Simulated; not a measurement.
# How the atoms sit in AuSb₂

AuSb₂ in the cubic space group Fm3̄m, with a = 6.881 Å. This is the relaxed structure, by PBE.

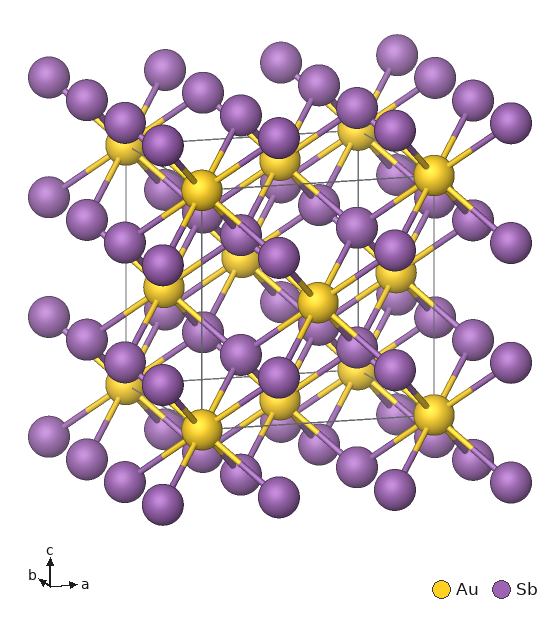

The frame is the conventional cell. Atoms beyond the cell are drawn where they complete the neighbours of those inside.

**By how many Sb atoms is Au surrounded, and in which shape?** Eight Sb, at the corners of a regular cube, 2.98 Å away.

**And seen from Sb: to which atoms is it bound?** To four Au.

**Which formula do these two numbers give?** Each Au has 8 bonds to Sb and each Sb has 4 to Au, so there are 8/4 = 2 Sb for each Au: AuSb₂.

The run (cell relaxation, PBE, Sb2Au, 3 atoms, k-mesh 10×10×10, cutoff 420 eV) took 11 s on 2 threads of Arm Neoverse V2, shared host.
